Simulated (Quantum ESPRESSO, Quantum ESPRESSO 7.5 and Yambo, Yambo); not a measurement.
# How the form of the self-energy moves the gap of BN (Fmm2)

Wanted: the gap of BN (Fmm2) under several approximations, with cost.

Calculated with Quantum ESPRESSO 7.5 and Yambo 5.3.0; LDA and many-body steps on it, plane waves.

**1. The structure**

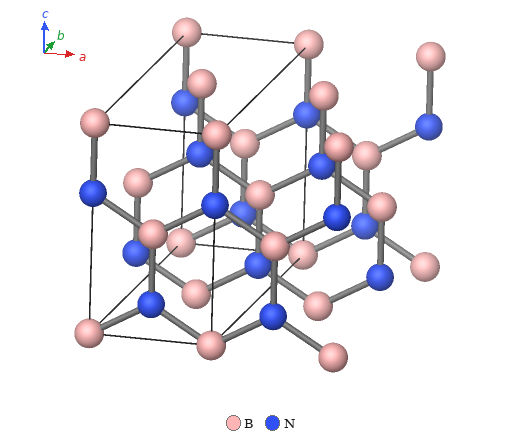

The cell as given, slightly off an axis (boron pink, nitrogen blue). 2×1×1 cells are drawn. This picture shows the conventional cell, with its axes. Some periodic images of atoms are drawn too.

Coordinates:

```cif
data_structure
_symmetry_space_group_name_H-M 'Fmm2'
_symmetry_Int_Tables_number 42
_cell_length_a 2.5033
_cell_length_b 6.9906
_cell_length_c 4.3322
_cell_angle_alpha 90.000
_cell_angle_beta 90.000
_cell_angle_gamma 90.000
_cell_volume 75.81
loop_
_atom_site_label
_atom_site_type_symbol
_atom_site_symmetry_multiplicity
_atom_site_Wyckoff_symbol
_atom_site_fract_x
_atom_site_fract_y
_atom_site_fract_z
_atom_site_occupancy
B1 B 4 a 0.50000 0.00000 0.50005 1
N1 N 4 a 0.50000 0.00000 0.16667 1
```

The cell and positions are those that the Materials Project relaxed with its own functionals (PBE, PBE+U or r2SCAN), kept fixed. This is not the form that BN usually takes at ambient conditions.

**2. Empty states on the mesh, 6×6×6 mesh, 227 bands**

This step: Quantum ESPRESSO 7.5; DFT, LDA, plane waves, norm-conserving pseudopotentials.

The sums over transitions need many empty states on a uniform mesh; this step solves for them.

File pw.in:

```
&control
  calculation = 'nscf'
  prefix = 'x'
  outdir = 'o'
  pseudo_dir = 'pseudo'
/
&system
  ibrav = 0
  nat = 2
  ntyp = 2
  ecutwfc = 72.0
  nbnd = 227
  force_symmorphic = .true.
/
&electrons
  conv_thr = 1e-9
  electron_maxstep = 80
  diago_full_acc = .true.
  diago_thr_init = 5e-6
/
ATOMIC_SPECIES
  B 10.81 B.upf
  N 14.007 N.upf
CELL_PARAMETERS angstrom
  0.0000000000 3.4953158300 2.1660912400
  1.2516321000 -0.0000000000 2.1660912400
  1.2516321000 3.4953158300 0.0000000000
ATOMIC_POSITIONS crystal
  B 0.0000486500 0.0000486500 0.9999513500
  N 0.6666666667 0.6666666667 0.3333333333
K_POINTS automatic
  6 6 6 0 0 0
```

Started as:

```console
> OMP_NUM_THREADS=1 mpirun -n 4 pw.x -nk 4 -in pw.in > pw.out
```

Output:

```text
Program PWSCF v.7.5 starts

     This program is part of the open-source Quantum ESPRESSO suite
     for quantum simulation of materials; please cite
         "P. Giannozzi et al., J. Phys.:Condens. Matter 21 395502 (2009);
         "P. Giannozzi et al., J. Phys.:Condens. Matter 29 465901 (2017);
         "P. Giannozzi et al., J. Chem. Phys. 152 154105 (2020);
     in publications or presentations arising from this work. More details at

     Atomic positions and unit cell read from directory:
     o/x.save/

     Message from routine setup:
[...]
k = 0.5476 0.1961-0.3164 (  1326 PWs)   bands (ev):

[...]
131.3657 132.3408 134.7508 135.1669 136.8007 138.2658 140.7829 141.3622
     [... 17 further rows ...]
   284.1679 285.0823 285.6713 286.2775 286.8013 287.4573 287.9617 289.4757
   290.9053 291.9826 292.2770

          k =-0.8213-0.2941 0.4746 (  1316 PWs)   bands (ev):

     [... further k-points ...]

     highest occupied, lowest unoccupied level (ev):     4.0346    7.7149

     XML data file, pseudopotentials, collected wavefunctions

=------------------------------------------------------------------------------=
   JOB DONE.
=------------------------------------------------------------------------------=
```

It took 46 s on 4 MPI ranks of Arm Neoverse V1, shared host; peak memory 0.3 GiB.

Numbers from this step:

| Item | Value |
| --- | --- |
| gap | 3.680 eV |
| k of the valence top | -0.5, 0.3333, -0.1667 |
| k of the conduction bottom | 0, -0.5, -0.5 |
| least direct gap | 4.442 eV |
| k points computed | 46 |
| lowest point of the top converged band, above the valence top | 281.6864 eV |

On this mesh the gap is 3.680 eV.

The density comes from a self-consistent run that is not shown.

**3. Conversion and set-up**

This step: Yambo 5.3.0; conversion and set-up on LDA, plane waves, norm-conserving pseudopotentials.

The states are converted to the many-body program's format and the q mesh is built.

Started as:

```console
> (cd o/x.save; p2y > p2y.log; mv SAVE ../..); yambo > setup.log
```

Output:

```text
 Yambo, version 5.3.0

 [02] CORE Variables Setup
 =========================

  [02.01] Unit cells
  ==================

  Cell kind             :  Unknown
  Atoms in the cell     :  B  N
  number of B  atoms    :  1
  number of N  atoms    :  1

  List of atomic masses
  Mass of B     :  10.81000
  Mass of N     :  14.00700

  List of atomic coordinates    : [cc]
  B1       :   2.36524      6.60519     0.398280E-3  order 1
  N1       :  2.365242  6.605190  5.457759  order 2

  Alat factors          :  6.605190  4.093319  6.605190 [a.u.]
[...]
Q [ 1]         [rlu]:  0.000000  0.000000  0.000000
 Q [ 2]         [rlu]: -0.82778E-16 -0.27266E-16  0.16667
 Q [ 3]         [rlu]: -0.12939E-15 -0.46124E-16  0.33333
[...]
Q [ 8]         [rlu]:  0.11082E-15  0.16667     -0.33333
 Q [ 9]         [rlu]:  0.73880E-16  0.16667     -0.16667
 Q [10]         [rlu]: -0.11772E-15  0.33333      0.33333
     [... 34 further rows ...]
 Q [45]         [rlu]:  0.500000  0.333333 -0.166667
 Q [46]         [rlu]: -0.50000     -0.50000     -0.21554E-16

  [03.01] X indexes
  =================

   [03.01.01] Sigma indexes
   ========================

 [06] Game Over & Game summary
```

**4. G0W0, Godby-Needs plasmon pole**

Now the one-shot GW correction: screening in the RPA, then the self-energy of the levels asked for.

This step: G0W0 on LDA, plane waves, norm-conserving pseudopotentials.

File gw2.in:

```
HF_and_locXC
gw0
dyson
ppa
em1d
rim_cut
RandQpts= 1000000
RandGvec= 1 RL
EXXRLvcs= 72 Ry
VXCRLvcs= 288 Ry
Chimod= "HARTREE"
% BndsRnXp
 1 | 95 |
%
NGsBlkXp= 17 Ry
% LongDrXp
 1 | 1 | 1 |
%
% GbndRnge
 1 | 95 |
%
DysSolver= "n"
ExtendOut
PPAPntXp= 27.21138 eV
% QPkrange
 45 | 45 | 3 | 6 |
 13 | 13 | 3 | 6 |
 10 | 10 | 3 | 6 |
 1 | 1 | 3 | 6 |
%
```

Started as:

```console
> OMP_NUM_THREADS=1 mpirun -n 4 yambo -F gw2.in -J gw2 -C gw2 > gw2.log
```

Output:

```text
 Yambo, version 5.3.0

 [02] CORE Variables Setup
 =========================

  [... cell, symmetries and grids as in the set-up ...]

  [02.05] Energies & Occupations
  ==============================

  [X] === General ===
  [X] Electronic Temperature                        :  0.000000  0.000000 [eV K]
  [X] Bosonic    Temperature                        :  0.000000  0.000000 [eV K]
  [X] Finite Temperature mode                       : no
  [X] El. density                                   :  0.42210E+24 [cm-3]
  [X] Fermi Level                                   :  4.034550 [eV]

  [X] === Gaps and Widths ===
  [X] Conduction Band Min                           :  3.680383 [eV]
  [X] Valence Band Max                              :  0.000000 [eV]
  [X] Filled Bands                                  :   4
  [X] Empty Bands                                   :    5  227
  [X] Direct Gap                                    :  4.442459 [eV]
  [X] Direct Gap localized at k                     :  10
  [X] Indirect Gap                                  :  3.680383 [eV]
  [X] Indirect Gap between kpts                     :   45   13
  [X] Last valence band width                       :  4.042802 [eV]
  [X] 1st conduction band width                     :  5.561481 [eV]

 [03] Transferred momenta grid and indexing
 ==========================================

 IBZ Q-points                                      :   46
 BZ  Q-points                                      :  216

 K/Q-points units:
 rlu = crystal or reduced units; cc = cartesian coordinates; iku = interal k-units

 Q [ 1]         [rlu]:  0.000000  0.000000  0.000000
 Q [ 2]         [rlu]: -0.82778E-16 -0.27266E-16  0.16667
 Q [ 3]         [rlu]: -0.12939E-15 -0.46124E-16  0.33333
 Q [ 4]         [rlu]:  0.66247E-16  0.10736E-16 -0.50000
 Q [ 5]         [rlu]: -0.51873E-16  0.16667      0.16667
 Q [ 6]         [rlu]: -0.11600E-15  0.16667      0.33333
 Q [ 7]         [rlu]:  0.75432E-16  0.16667     -0.50000
 Q [ 8]         [rlu]:  0.11082E-15  0.16667     -0.33333
 Q [ 9]         [rlu]:  0.73880E-16  0.16667     -0.16667
 Q [10]         [rlu]: -0.11772E-15  0.33333      0.33333
     [... 34 further rows ...]
 Q [45]         [rlu]:  0.500000  0.333333 -0.166667
 Q [46]         [rlu]: -0.50000     -0.50000     -0.21554E-16

 [04] Coloumb potential Random Integration (RIM)
 ===============================================

  [04.01] RIM initialization
  ==========================

  * Diagonal components only detected *

  8 x (sBL volume)        :  0.071831 [a.u.]
  sBZ random points       :  1000000
  Points outside the sBZ  :   7991667
  RL volume               :  1.939426 [a.u.]
  Integrated volume       :  1.941448 [a.u.]

  [04.02] RIM integrals
  =====================

  Gamma point sphere radius             :  0.075403 [a.u.]
  Points outside the sphere             :   799626
  [Int_sBZ(q=0) 1/q^2]*(Vol_sBZ)^(-1/3) =:  7.572149
                                 should be <:  7.795600

  Summary of Coulomb integrals for non-metallic bands |Q|[au] RIM/Bare

  Q [1] 0.100000E-4 0.971336 * Q [14] 0.158542 0.868248
  Q [19] 0.255831 1.116805 * Q [2] 0.267679 1.099636
  Q [9] 0.300973 1.053053 * Q [32] 0.317083 0.967442
  Q [15] 0.349174 1.022031 * Q [31] 0.407420 1.006907
  Q [5] 0.442744 1.040188 * Q [23] 0.450056 1.035930
  Q [20] 0.470274 1.029907 * Q [33] 0.471661 1.000445
[...]
Q [28] 0.830414 1.009136 * Q [10] 0.885489 1.010488
  Q [45] 0.886040 1.010185 * Q [24] 0.899570 1.009800
  Q [39] 0.900113 1.009487 * Q [13] 0.902920 1.006272

 [05] Dipoles
 ============

  [05.01] Setup: observables and procedures
  =========================================

 [06] Dynamic Dielectric Matrix (PPA)
 ====================================

 [WR./gw2//ndb.pp]---------------------------------------------------------------
  Brillouin Zone Q/K grids (IBZ/BZ)                :   46  216   46  216
  RL vectors                                       :  1979 [WF]
  Coulomb cutoff potential                         : none
  Electronic Temperature                           :  0.000000 [K]
  Bosonic    Temperature                           :  0.000000 [K]
  PPA    diel. fun.  energies                      : Slater exchange(X)+Perdew & Wang(C)
  wavefunctions                                    : Slater exchange(X)+Perdew & Wang(C)
  Global Gauge                                     : length
  X matrix size                                    :  155
  X band range                                     :    1   95
  X e/h energy range                               : -1.000000 -1.000000 [eV]
  X Time ordering                                  : R
  X Hxc Kernel                                     : HARTREE
  X Drude frequency                                :  0.000000  0.000000
  X poles                                          :  100.0000 [o/o]
  RL vectors in the sum                            :  1979
  [r,Vnl] included                                 : yes
  Field direction                                  :  0.577350E-5  0.577350E-5  0.577350E-5
  BZ energy Double Grid                            : no
  BZ energy DbGd points                            : 0
  BZ Q point size factor                           : -1.000000
  X Optical Averaged directions                    : none

 [07] Local Exchange-Correlation + Non-Local Fock
 ================================================

 [VXC] Plane waves :  10505
 [EXS] Plane waves :  1309

 QP @ state[ 1 ] K range:  1  1
 QP @ state[ 1 ] b range:   3   6
 QP @ state[ 2 ] K range:  10  10
 QP @ state[ 2 ] b range:   3   6
 QP @ state[ 3 ] K range:  13  13
 QP @ state[ 3 ] b range:   3   6
 QP @ state[ 4 ] K range:   45   45
 QP @ state[ 4 ] b range:   3   6

 [xc] Functional : Slater exchange(X)+Perdew & Wang(C)
 [xc] LIBXC used to calculate xc functional
  PP Number of Atomic Species                      :  2
  NLCC RL compoments                               :  10505
  PP Number of Atomic Species                      :  2
  NLCC RL compoments                               :  10505

 [xc] E_xc :  -3.636132 [Ha]
      E_xc :  -7.272263 [Ry]

  Local XC kind (lXC) : Slater exchange(X)+Perdew & Wang(C)
  Non-Local XC kind (nlXC) : Hartree-Fock

  Corrections @ K [1] :  [eV]
 <3|nlXC|3> = -22.62063  0.75123E-17 <3|lXC|3> = -18.18891  0.000000
 <4|nlXC|4> = -22.65896  0.22292E-16 <4|lXC|4> = -18.20675  0.18882E-15
 <5|nlXC|5> = -4.060882 -0.25491E-17 <5|lXC|5> = -8.586310  0.000000
 <6|nlXC|6> = -7.387177 -0.41905E-18 <6|lXC|6> = -14.33156 -0.18882E-15

  Corrections @ K [10] :  [eV]
 <3|nlXC|3> = -22.63124  0.68589E-17 <3|lXC|3> = -15.99922 -0.47204E-16
 <4|nlXC|4> = -19.47780 -0.15530E-16 <4|lXC|4> = -16.22678 -0.56645E-15
[...]
Corrections @ K [13] :  [eV]
[...]
Corrections @ K [45] :  [eV]
[...]
<4|nlXC|4> = -19.69606 -0.18576E-16 <4|lXC|4> = -16.53119 -0.18882E-15
 <5|nlXC|5> = -5.813975 -0.50474E-17 <5|lXC|5> = -11.38521  0.000000
 <6|nlXC|6> = -4.814170  0.11514E-18 <6|lXC|6> = -11.26791 -0.47204E-16

 [08] Dyson equation: Newton solver
 ==================================

  [08.01] G0W0 (W PPA)
  ====================

  [  GW  ] Bands range     :    1   95
  [GW/PPA] G damping       :  0.100000 [eV]

  QP @ state[ 1 ] K range:  1  1
  QP @ state[ 1 ] b range:   3   6
  QP @ state[ 2 ] K range:  10  10
  QP @ state[ 2 ] b range:   3   6
  QP @ state[ 3 ] K range:  13  13
  QP @ state[ 3 ] b range:   3   6
  QP @ state[ 4 ] K range:   45   45
  QP @ state[ 4 ] b range:   3   6

   Sc/G bands                                       :    1   95
   Sc/G damping                                     :  0.100000 ev
   Sc bands terminator                              : no
   Sx RL components                                 :  1309

   QP @ state[ 1 ] K range                          :  1  1
   QP @ state[ 1 ] b range                          :   3   6
   QP @ state[ 2 ] K range                          :  10  10
   QP @ state[ 2 ] b range                          :   3   6
   QP @ state[ 3 ] K range                          :  13  13
   QP @ state[ 3 ] b range                          :   3   6
   QP @ state[ 4 ] K range                          :   45   45
   QP @ state[ 4 ] b range                          :   3   6
   GF energies kind                                 : Slater exchange(X)+Perdew & Wang(C)
   GF WF`s kind                                     : Slater exchange(X)+Perdew & Wang(C)
   Xs energies kind                                 : Slater exchange(X)+Perdew & Wang(C)
   Xs WF`s kind                                     : Slater exchange(X)+Perdew & Wang(C)

 [11] Game Over & Game summary
```

Hardware: 4 MPI ranks.

This step gave:

| Property | Result |
| --- | --- |
| G0W0 gap on the mesh | 5.412 eV |
| starting gap on the mesh | 3.680 eV |
| k of the valence top | -0.5, 0.3333, -0.1667 |
| k of the conduction bottom | 0, -0.5, -0.5 |
| least direct G0W0 gap on the computed points | 6.270 eV |
| Z at the valence top | 0.8081 |
| Z at the conduction bottom | 0.8421 |

The gap on the mesh goes from 3.68 eV to 5.41 eV, a correction of +1.73 eV.

(Continued in part 2 of 2.)

[Paths, hosts, dates, memory and timing lines, banners, echoed tables and standing remarks are left out of the program output.]

[Logs are printed without paths, hosts, clocks, repeated set-up lines and the standing remarks that a program may print on its own settings, such as how far it seeks lower states.]

[Runs of the session that timed out or met a known fault of the program may be left out.]

[Hosts, paths, dates, database ids (printed as entryN), source tags and the programs' standing remarks are cut or masked in the printed files.]
